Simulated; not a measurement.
# SrCl2: muon and muonium states

Aim: the sites at which an implanted muon comes to rest in SrCl2, and what a muon-spin experiment would see there. The muon is a hydrogen atom in the runs.

Calculated with an electronic-structure code; DFT, PBE, plane-wave PAW, PAW set soft_2, spin-polarised where the cell is neutral, scalar-relativistic.

## 1. The structure

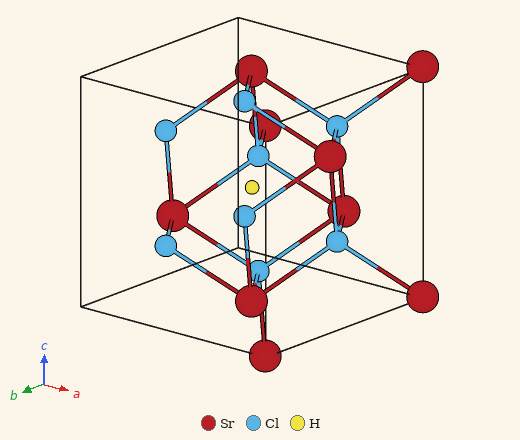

Start, viewed from a free direction; strontium red, chlorine blue, hydrogen yellow. Some periodic images of atoms are drawn too.

The cell holds 13 atoms: 4 Sr, 8 Cl and 1 H. Cell: a = 6.977 Å, b = 6.977 Å, c = 6.977 Å, α = 90.0°, β = 90.0°, γ = 90.0°. It derives from SrCl2. Nearest the centre at fractional (0.007, 0.004, 0.497): H13 at 0.00 Å, Cl9 at 2.96 Å, Cl6 at 2.99 Å, Cl7 at 3.00 Å, Cl12 at 3.02 Å, Cl8 at 3.02 Å, Cl11 at 3.04 Å, Cl10 at 3.06 Å. The cell carries charge +1.

## 2. Start at (0.007, 0.004, 0.497), cell charge +1

The muon is put into a void, 2.96 Å from the nearest atom. The cell has one electron fewer, as for a bare positive muon.

input.yaml reads:

```yaml
crystal:
  lattice:
    - [6.9767, 0.0, 0.0]
    - [0.0, 6.9767, 0.0]
    - [0.0, 0.0, 6.9767]
  atoms:
    - { symbol: Sr, position: [0.0, 0.0, 0.0] }
    - { symbol: Sr, position: [0.5, 0.5, 0.0] }
    - { symbol: Sr, position: [0.5, 0.0, 0.5] }
    - { symbol: Sr, position: [0.0, 0.5, 0.5] }
    - { symbol: Cl, position: [0.75, 0.75, 0.75] }
    - { symbol: Cl, position: [0.25, 0.25, 0.75] }
    - { symbol: Cl, position: [0.25, 0.75, 0.25] }
    - { symbol: Cl, position: [0.75, 0.25, 0.25] }
    - { symbol: Cl, position: [0.25, 0.25, 0.25] }
    - { symbol: Cl, position: [0.75, 0.75, 0.25] }
    - { symbol: Cl, position: [0.75, 0.25, 0.75] }
    - { symbol: Cl, position: [0.25, 0.75, 0.75] }
    - { symbol: H, position: [0.00717, 0.0043, 0.49713] }
total_charge: 1
kpoints:
  mp_grid: { grid: [2, 2, 2] }
scf:
  lower_state_search: "off"
  occupations: { method: fermi_dirac, width: 0.02 }
hamiltonian:
  xc: pbe
output:
  efg:
    contact_densities: true
    quadrupole_moments_barn: { Sr: 0.305, Cl: -0.08112 }
  forces: true
# [... lines on directions and stored grids left out ...]
relax:
  f_tol: 0.03
  max_steps: 35
```

Launch:

```sh
$ dft run input.yaml --threads 2 --pin off --max-ram 5120MiB --backend cpu --events-out ev --progress --plain --runs-dir out
```

Numbers of over 12 decimals in the logs are rounded to 6 here.

The log of the run:

```text
Sr: output.efg is read without spin–orbit coupling, which moves field gradients at and beside such atoms by some per cent and up to a factor of two; PAW files take it under magnetization.noncollinear and magnetization.spin_orbit
Engine: dft, aarch64-unknown-linux-gnu
Pseudopotentials: kind: paw
Pseudopotential: Sr, paw, valence charge 10, recommended cutoff 420 eV (normal), Sr.paw
Pseudopotential: Cl, paw, valence charge 7, recommended cutoff 420 eV (normal), Cl.paw
Pseudopotential: H, paw, valence charge 1, recommended cutoff 420 eV (normal), H.paw
Functional definition: PBE
  parameter kappa = 0.804
  parameter beta = 0.066725
  exchange = pbe_x(kappa = kappa, mu = beta*pi^2/3)
  correlation = pbe_c(beta = beta)
Crystal: 13 atoms, lattice volume = 339.586 Å³
Basis set: ecut = 420 eV, 6619 PW (Γ), exchange–correlation on 96×96×96 points (8 copies of the dense FFT grid, shifted against one another)
Bands: 61, of which v1, the nominal top of the filled ones, is band 48 counted from 1 (47 counted from 0)
Symmetry: 1 space group operations
Space group: P1 (ITA 1), of the structure as read, at distance tolerance 7.0e-5 Å
k-points: 8
Non-local potential: Sr, projectors of the file, l = 0: 3, l = 1: 2, l = 2: 2
Non-local potential: Cl, projectors of the file, l = 0: 2, l = 1: 2, l = 2: 2
Non-local potential: H, projectors of the file, l = 0: 2, l = 1: 1
PAW form: soft (Blöchl's): semilocal exchange-correlation on the pseudo side does not see the compensation charge
PAW one-centre angular grid: Sr, 110 points (default); XC on 64 Gauss nodes
PAW one-centre angular grid: Cl, 110 points (default); XC on 64 Gauss nodes
PAW one-centre angular grid: H, 110 points (default); XC on 64 Gauss nodes
Initial density: superposition of atomic densities (neutral atoms scaled as one to the charged cell's electrons: chi_scale 0, normalization atom), corrected by the library's trained network
Initial wavefunctions: pseudopotential atomic-orbital guess
Functional: x = pbe(κ = 0.804, μ = 0.219515), c = pbe(β = 0.066725)
SCF iter   1: F=—  HF=-22861.050422 eV  |F-HF|=—  |Δ(HF+E_count)|=         —  Δρ=2.73e-2  dr2=5.68e0  ethr=1.77e-3  ⟨swp⟩=13.8  Hψ=3038  notcnv=0  defer=12
preconditioner: auto → Resta (q_TF=auto, 2.210 Å⁻¹)  ε∞=2.9  [insulator: Δε(μ)=1.883 eV  Ē_g=13.669 eV  σ=0.020 eV  W_gap=1.00  n_scr=80 (ndim 8)  ℏωp=18.9 eV  f_vac=0.070  D(μ)=0.00/eV (n_scr^D=0)  ε∞_Penn≈2.9]
SCF iter   2: F=—  HF=-22859.423291 eV  |F-HF|=—  |Δ(HF+E_count)|=    1.63e0  Δρ=5.04e-3  dr2=2.01e-1  ethr=1.77e-3  ⟨swp⟩=3.1  Hψ=832  notcnv=0  defer=53
preconditioner: auto → LDOS  [insulator: Δε(μ)=0.297 eV  Ē_g=13.481 eV  σ=0.020 eV  W_gap=0.62  n_scr=80 (ndim 8)  ℏωp=18.9 eV  f_vac=0.072  D(μ)=8.59/eV (n_scr^D=56)  ε∞_Penn≈3.0  β→1.0]
[...]
relax step  23: F+E_penalty+E_count = -22862.53490893 eV  Δ(F+E_penalty+E_count) = -1.623e-8 eV  max|allowed force component| = 2.268e-2 eV/Å  Δτ_max = 0.0000 Å  (2 SCF iters, accepted)
NSCF: frozen V_eff on 8 k-points
[...]
SCF converged after 2 iterations
Free energy (F): -22862.534909 eV
Harris-Foulkes:  -22862.534909 eV  (|F-HF|=6.08e-8)
Internal energy: -22862.534909 eV  (E = F + TS)
E sigma→0 (E₀):  -22862.534909 eV
Fermi energy:    5.380564 eV
[...]
--- Forces (eV/Å), atoms counted from 1 ---
  atom   1  Sr    -0.00932956    -0.00636730    -0.00378143
  atom   2  Sr     0.01263715     0.01650814    -0.01682460
  atom   3  Sr     0.00703581    -0.00629401     0.00255869
  atom   4  Sr    -0.00832944     0.00483706     0.00258579
  atom   5  Cl     0.00571617     0.00477685    -0.00322191
  atom   6  Cl    -0.02268047    -0.01157610    -0.00637826
  atom   7  Cl    -0.00718480     0.00064065     0.01554184
  atom   8  Cl     0.00670940    -0.01231217     0.00385669
  atom   9  Cl    -0.01181491    -0.01548440     0.01515132
  atom  10  Cl     0.00200032     0.00387135    -0.00319676
  atom  11  Cl    -0.00055437     0.01004370     0.00746161
  atom  12  Cl     0.00782916    -0.00571773     0.00527132
  atom  13  H      0.01794190     0.01703697    -0.01901075
  max |Σ_I F_I| component: 3.70e-5 eV/Å
--- PAW observables at the nuclei: V_zz in 10²¹ V/m², potentials from the cell's mean, atoms counted from 1 ---
[...]
atom  12  Cl V_zz =    -1.328238   η = 0.8785   by run symmetry: allowed   C_q = +2.6053 MHz
            electrostatic potential = -1775.037748 V   contact ρ = 24093.459718 e/Å³
  atom  13  H  V_zz =    +2.273739   η = 0.0044   by run symmetry: allowed
            electrostatic potential = -35.206551 V   contact ρ = 2.598160 e/Å³
--- Band table (eV; the first three rows and the last of 8) ---
  k-point 0: bands = [... 44 lower, 2.8116, 3.0544, 3.0896, 3.1376, 7.6132, 8.8178, 9.1046, 9.1703, ... 9 higher]
  k-point 1: bands = [... 44 lower, 2.7600, 2.8941, 3.0756, 3.1053, 7.8621, 9.2918, 9.3344, 9.5613, ... 9 higher]
  k-point 2: bands = [... 44 lower, 2.7462, 2.8898, 3.0549, 3.0960, 7.8526, 9.2844, 9.4184, 9.5107, ... 9 higher]
  k-point 7: bands = [... 44 lower, 2.3151, 2.5104, 2.5518, 2.6532, 7.8352, 9.3195, 9.3739, 9.7049, ... 9 higher]
--- Relaxed structure (23 steps of the walk, 21 accepted, 0 SCFs on fresh bases) ---
  F+E_penalty+E_count = -22862.53490893 eV   max|allowed force component| = 2.268e-2 eV/Å
  atoms:
    - { symbol: Sr, position: [-0.037218, 0.021711, -0.028248] }
    - { symbol: Sr, position: [0.521612, 0.521624, -0.018912] }
    - { symbol: Sr, position: [0.523734, -0.035376, 0.485401] }
    - { symbol: Sr, position: [0.020105, 0.526017, 0.539456] }
    - { symbol: Cl, position: [0.754758, 0.755222, 0.746738] }
    - { symbol: Cl, position: [0.236149, 0.287280, 0.811963] }
    - { symbol: Cl, position: [0.294368, 0.680795, 0.275332] }
    - { symbol: Cl, position: [0.682634, 0.230580, 0.211503] }
    - { symbol: Cl, position: [0.164325, 0.165221, 0.331139] }
    - { symbol: Cl, position: [0.802235, 0.747818, 0.251238] }
    - { symbol: Cl, position: [0.743973, 0.253809, 0.702322] }
    - { symbol: Cl, position: [0.252426, 0.796047, 0.762542] }
    - { symbol: H, position: [0.048069, 0.053552, 0.426656] }
```

It took 2.6 min on 2 threads of Arm Neoverse N1, shared host; peak memory 0.67 GiB.

The steps of the relaxation (22 of 23):

```
step  energy less that of the first step (eV)  largest force component (eV/Å)
   1                                   0.0000                          0.1457
   2                                  -0.0483                          0.2144
   3                                  -0.1517                          0.5396
   4                                  -0.4002                          0.9153
   5                                  -0.8656                          1.3041
   6                                  -1.6355                          1.8211
   7                                  -2.6296                          1.6267
   8                                  -2.3867                          5.5725
   9                                  -2.9892                          0.6678
  10                                  -3.0829                          0.2200
  11                                  -3.1313                          0.0782
  13                                  -3.1497                          0.0223
  14                                  -3.1497                          0.0223
  15                                  -3.1501                          0.0731
  16                                  -3.1512                          0.0328
  17                                  -3.1575                          0.0424
  18                                  -3.1711                          0.0116
  19                                  -3.1670                          0.0850
  20                                  -3.1743                          0.0241
  21                                  -3.1758                          0.0306
  22                                  -3.1767                          0.0227
  23                                  -3.1767                          0.0227
```

Relaxation steps 8, 19 were tried and not accepted.

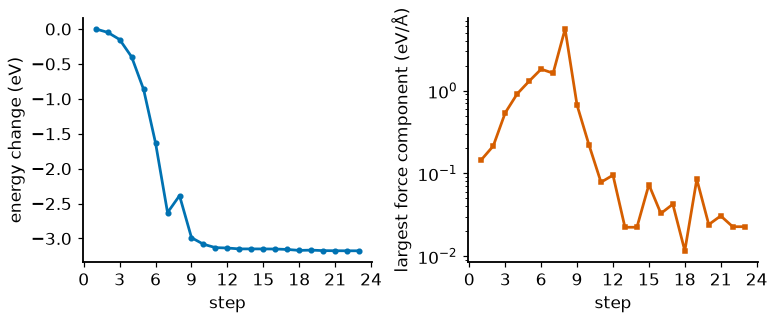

Energy and largest force along the relaxation.

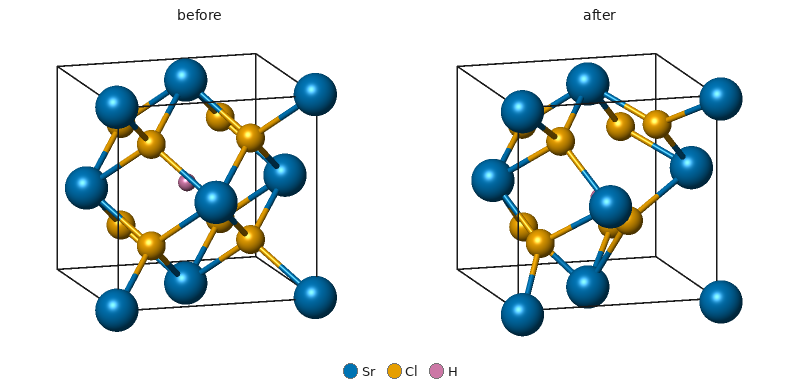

Before and after, at one scale. Bonds to atoms that aren't drawn are left out.

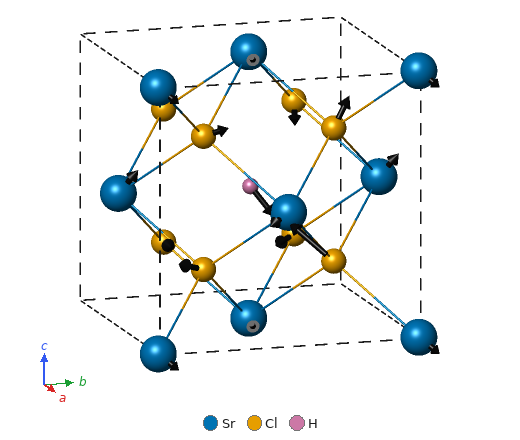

Displacements in the relaxation, exaggerated; the longest in the cell stands for 1.01 Å. Some periodic images of atoms are drawn too.

The atoms that moved most (Å):

```csv
atom,dx,dy,dz,length
Cl9,-0.598,-0.591,0.566,1.014
H13,0.285,0.344,-0.492,0.664
Cl7,0.310,-0.483,0.177,0.600
Cl8,-0.470,-0.135,-0.269,0.558
Cl6,-0.097,0.260,0.432,0.514
Cl10,0.364,-0.015,0.009,0.365
Sr1,-0.260,0.151,-0.197,0.359
Sr4,0.140,0.182,0.275,0.358
```

Final coordinates:

```xyz
13
Lattice="6.9767 0.0000 0.0000 0.0000 6.9767 0.0000 0.0000 0.0000 6.9767" Properties=species:S:1:pos:R:3 pbc="T T T"
Sr   -0.2597    0.1515   -0.1971
Sr    3.6391    3.6392   -0.1319
Sr    3.6539   -0.2468    3.3865
Sr    0.1403    3.6699    3.7636
Cl    5.2657    5.2690    5.2098
Cl    1.6475    2.0043    5.6648
Cl    2.0537    4.7497    1.9209
Cl    4.7625    1.6087    1.4756
Cl    1.1464    1.1527    2.3103
Cl    5.5970    5.2173    1.7528
Cl    5.1905    1.7708    4.8999
Cl    1.7611    5.5538    5.3200
H     0.3354    0.3736    2.9766
```

Nearest to the muon at the end: Cl 1.31 Å, Cl 3.00 Å, Cl 3.19 Å, Cl 3.21 Å, Sr 3.24 Å, Cl 3.28 Å. The second moment of the nuclear dipoles gives a zero-field width Δ of 0.163 μs⁻¹.

## 3. Start at (0.007, 0.004, 0.497), neutral cell

The muon is put into a void, 2.96 Å from the nearest atom. The cell keeps the electron, as for muonium.

input.yaml, as its differences from that of step 2:

```diff
@@ -18,4 +18,5 @@
     - { symbol: Cl, position: [0.25, 0.75, 0.75] }
-    - { symbol: H, position: [0.00717, 0.0043, 0.49713] }
-total_charge: 1
+    - { symbol: H, position: [0.00717, 0.0043, 0.49713], spin: 0.8 }
+magnetization:
+  spin_polarized: true
 kpoints:
```

The log of the run:

```text
[...]
Crystal: 13 atoms, lattice volume = 339.586 Å³
Basis set: ecut = 420 eV, 6619 PW (Γ), exchange–correlation on 96×96×96 points (8 copies of the dense FFT grid, shifted against one another)
Bands: 62, of which v1, the nominal top of the filled ones, is band 49 counted from 1 (48 counted from 0)
Symmetry: 1 space group operations
[...]
k-points: 8
[...]
Starting moments: Σ|m| = 0.8 μB on 1 of 13 sites
[...]
SCF iter   1: F=—  HF=-22860.698440 eV  |F-HF|=—  |Δ(HF+E_count)|=         —  Δρ=2.08e-2 (↑2.06e-2 ↓2.08e-2)  dr2=1.06e1  dr2_m=1.56e-2  M=1.000 μB ∫|m|=1.011 μB  β_m=1.00  ethr=3.10e-3  ⟨swp⟩=11.8  Hψ=6306  notcnv=0
[...]
spin=Collinear: Resta preconditioning applied to the charge; magnetization (m = ρ↑ − ρ↓) channel mixes plain (no charge-response kernel on spin).
[...]
--- Band table (eV; the first three rows and the last of 16) ---
[...]
--- Relaxed structure (2 steps of the walk, 2 accepted, 0 SCFs on fresh bases) ---
  F+E_penalty+E_count = -22856.40075385 eV   max|allowed force component| = 2.002e-2 eV/Å
  atoms:
    - { symbol: Sr, position: [-1.0961675289939266e-5, -1.0932504116012048e-5, 1.4422998529009443e-5] }
    - { symbol: Sr, position: [0.500389, 0.500233, -0.000155718] }
    - { symbol: Sr, position: [0.499963, -4.6317388558612737e-7, 0.500001] }
    - { symbol: Sr, position: [-7.074982850427525e-6, 0.499978, 0.500007] }
    - { symbol: Cl, position: [0.749016, 0.749007, 0.750997] }
    - { symbol: Cl, position: [0.251320, 0.251314, 0.751323] }
    - { symbol: Cl, position: [0.251285, 0.748726, 0.248725] }
    - { symbol: Cl, position: [0.748823, 0.251209, 0.248794] }
    - { symbol: Cl, position: [0.251390, 0.251401, 0.248592] }
    - { symbol: Cl, position: [0.748941, 0.748932, 0.248912] }
    - { symbol: Cl, position: [0.748902, 0.251130, 0.751111] }
    - { symbol: Cl, position: [0.251216, 0.748814, 0.751190] }
    - { symbol: H, position: [0.00594241, 0.0035663, 0.497620] }
[key lines of the parts left out:]
SCF converged after 5 iterations
Magnetization: 1.0000 μB (49.0000 up, 48.0000 down)
Free energy (F): -22856.400754 eV
Fermi energy:    5.034705 eV
```

It took 41 s on 2 threads; peak memory 0.75 GiB; 81 s of CPU time.

The steps of the relaxation:

| step | energy less that of the first step (eV) | largest force component (eV/Å) |
| --- | --- | --- |
| 1 | 0.0000 | 0.0348 |
| 2 | -0.0013 | 0.0200 |

The atoms that moved most (Å):

| atom | dx | dy | dz | length |
| --- | --- | --- | --- | --- |
| Cl9 | 0.010 | 0.010 | -0.010 | 0.017 |
| Cl6 | 0.009 | 0.009 | 0.009 | 0.016 |
| Cl7 | 0.009 | -0.009 | -0.009 | 0.015 |
| Cl8 | -0.008 | 0.008 | -0.008 | 0.014 |
| Cl12 | 0.008 | -0.008 | 0.008 | 0.014 |
| Cl11 | -0.008 | 0.008 | 0.008 | 0.013 |
| Cl10 | -0.007 | -0.007 | -0.008 | 0.013 |
| Cl5 | -0.007 | -0.007 | 0.007 | 0.012 |

The relaxed structure:

```xyz
13
Lattice="6.9767 0.0000 0.0000 0.0000 6.9767 0.0000 0.0000 0.0000 6.9767" Properties=species:S:1:pos:R:3 pbc="T T T"
Sr   -0.0001   -0.0001    0.0001
Sr    3.4911    3.4900   -0.0011
Sr    3.4881    0.0000    3.4884
Sr    0.0000    3.4882    3.4884
Cl    5.2257    5.2256    5.2395
Cl    1.7534    1.7533    5.2418
Cl    1.7531    5.2236    1.7353
Cl    5.2243    1.7526    1.7358
Cl    1.7539    1.7540    1.7344
Cl    5.2251    5.2251    1.7366
Cl    5.2249    1.7521    5.2403
Cl    1.7527    5.2243    5.2408
H     0.0415    0.0249    3.4717
```

Nearest to the muon at the end: Cl 2.99 Å, Cl 3.01 Å, Cl 3.02 Å, Cl 3.04 Å, Cl 3.04 Å, Cl 3.05 Å. The cell keeps 1.00 μB; muon coupling A_iso 4477 MHz.

## 4. Start at (0.876, 0.873, 0.879), cell charge +1

The muon is put 1.50 Å from its nearest atom, a rough guess at a bonding site. The cell has one electron fewer, as for a bare positive muon.

input.yaml, as its differences from that of step 3:

```diff
@@ -18,5 +18,4 @@
     - { symbol: Cl, position: [0.25, 0.75, 0.75] }
-    - { symbol: H, position: [0.00717, 0.0043, 0.49713], spin: 0.8 }
-magnetization:
-  spin_polarized: true
+    - { symbol: H, position: [0.87586, 0.87272, 0.879] }
+total_charge: 1
 kpoints:
@@ -33,3 +32,2 @@
   forces: true
-# [... lines on directions and stored grids left out ...]
 relax:
```

The log of the run:

```text
[...]
Crystal: 13 atoms, lattice volume = 339.586 Å³
Basis set: ecut = 420 eV, 6619 PW (Γ), exchange–correlation on 96×96×96 points (8 copies of the dense FFT grid, shifted against one another)
Bands: 61, of which v1, the nominal top of the filled ones, is band 48 counted from 1 (47 counted from 0)
Symmetry: 1 space group operations
[...]
k-points: 8
[...]
SCF iter   1: F=—  HF=-22859.640921 eV  |F-HF|=—  |Δ(HF+E_count)|=         —  Δρ=1.57e-2  dr2=1.77e0  ethr=1.77e-3  ⟨swp⟩=12.1  Hψ=3108  notcnv=0  defer=6
[...]
SCF iter   7: F=-22858.890221 eV  HF=-22858.890219 eV  |F-HF|=1.83e-6  |Δ(HF+E_count)|=   3.14e-5  Δρ=1.40e-5  dr2=1.03e-6  ethr=1.78e-8  ⟨swp⟩=4.0  Hψ=1626  notcnv=0
SCF 1 converged in 7 iterations: F = -22858.890221 eV  dr2 = 1.03e-6
[...]
atom  13  H  V_zz =    +0.505377   η = 0.5731   by run symmetry: allowed
            electrostatic potential = -35.411449 V   contact ρ = 2.188167 e/Å³
--- Relaxed structure (16 steps of the walk, 15 accepted, 0 SCFs on fresh bases) ---
  F+E_penalty+E_count = -22862.72868253 eV   max|allowed force component| = 2.594e-2 eV/Å
  atoms:
    - { symbol: Sr, position: [0.034341, 0.034083, -0.00396011] }
    - { symbol: Sr, position: [0.484441, 0.484177, -0.00331196] }
    - { symbol: Sr, position: [0.498748, 0.020123, 0.496634] }
    - { symbol: Sr, position: [0.020378, 0.498493, 0.496642] }
    - { symbol: Cl, position: [0.761439, 0.761212, 0.740201] }
    - { symbol: Cl, position: [0.259407, 0.259147, 0.737270] }
    - { symbol: Cl, position: [0.259118, 0.759331, 0.253951] }
    - { symbol: Cl, position: [0.759610, 0.258841, 0.253953] }
    - { symbol: Cl, position: [0.259361, 0.259103, 0.251175] }
    - { symbol: Cl, position: [0.759063, 0.758853, 0.187343] }
    - { symbol: Cl, position: [0.759392, 0.260865, 0.753155] }
    - { symbol: Cl, position: [0.261105, 0.759130, 0.753153] }
    - { symbol: H, position: [0.759456, 0.759362, 0.962796] }
[key lines of the parts left out:]
SCF converged after 3 iterations
Free energy (F): -22862.728683 eV
Fermi energy:    5.563604 eV
```

The job ended after 85 s (2 threads; peak memory 0.64 GiB; 2.8 min of CPU time).

Step by step:

| step | energy less that of the first step (eV) | largest force component (eV/Å) |
| --- | --- | --- |
| 1 | 0.0000 | 5.9231 |
| 2 | -2.1695 | 3.0753 |
| 3 | -2.8589 | 1.8889 |
| 4 | -3.1857 | 0.9732 |
| 5 | -3.3729 | 0.4437 |
| 6 | -3.4982 | 0.4850 |
| 7 | -3.6273 | 0.3667 |
| 8 | -3.7586 | 0.2295 |
| 9 | -3.7288 | 0.6897 |
| 10 | -3.8062 | 0.1323 |
| 11 | -3.8255 | 0.0640 |
| 12 | -3.8373 | 0.0178 |
| 13 | -3.8373 | 0.0178 |
| 14 | -3.8379 | 0.0440 |
| 15 | -3.8385 | 0.0260 |
| 16 | -3.8385 | 0.0259 |

Relaxation step 9 was tried and not accepted.

The atoms that moved most (Å):

| atom | dx | dy | dz | length |
| --- | --- | --- | --- | --- |
| H13 | -0.812 | -0.791 | 0.585 | 1.275 |
| Cl10 | 0.063 | 0.062 | -0.437 | 0.446 |
| Sr1 | 0.240 | 0.238 | -0.028 | 0.339 |
| Sr2 | -0.109 | -0.110 | -0.023 | 0.157 |
| Sr4 | 0.142 | -0.011 | -0.023 | 0.144 |
| Sr3 | -0.009 | 0.140 | -0.023 | 0.143 |
| Cl5 | 0.080 | 0.078 | -0.068 | 0.131 |
| Cl6 | 0.066 | 0.064 | -0.089 | 0.128 |

Final coordinates:

```cif
data_structure
_symmetry_space_group_name_H-M 'P 1'
_symmetry_Int_Tables_number 1
_cell_length_a 6.9767
_cell_length_b 6.9767
_cell_length_c 6.9767
_cell_angle_alpha 90.000
_cell_angle_beta 90.000
_cell_angle_gamma 90.000
_cell_volume 339.59
loop_
_atom_site_label
_atom_site_type_symbol
_atom_site_fract_x
_atom_site_fract_y
_atom_site_fract_z
_atom_site_occupancy
Sr1 Sr 0.03434 0.03408 0.99604 1
Sr2 Sr 0.48444 0.48418 0.99669 1
Sr3 Sr 0.49875 0.02012 0.49663 1
Sr4 Sr 0.02038 0.49849 0.49664 1
Cl5 Cl 0.76144 0.76121 0.74020 1
Cl6 Cl 0.25941 0.25915 0.73727 1
Cl7 Cl 0.25912 0.75933 0.25395 1
Cl8 Cl 0.75961 0.25884 0.25395 1
Cl9 Cl 0.25936 0.25910 0.25117 1
Cl10 Cl 0.75906 0.75885 0.18734 1
Cl11 Cl 0.75939 0.26087 0.75316 1
Cl12 Cl 0.26110 0.75913 0.75315 1
H13 H 0.75946 0.75936 0.96280 1
```

Nearest to the muon at the end: Cl 1.55 Å, Cl 1.57 Å, Sr 2.72 Å, Sr 2.72 Å, Cl 3.77 Å, Cl 3.77 Å. The second moment of the nuclear dipoles gives a zero-field width Δ of 0.135 μs⁻¹.

[end of part 1 of 2]

[Logs are printed without paths, hosts, clocks, repeated set-up lines and the standing remarks that a program may print on its own settings, such as how far it seeks lower states.]

[Hosts, paths, dates, database ids (printed as entryN), source tags and the programs' standing remarks are cut or masked in the printed files.]
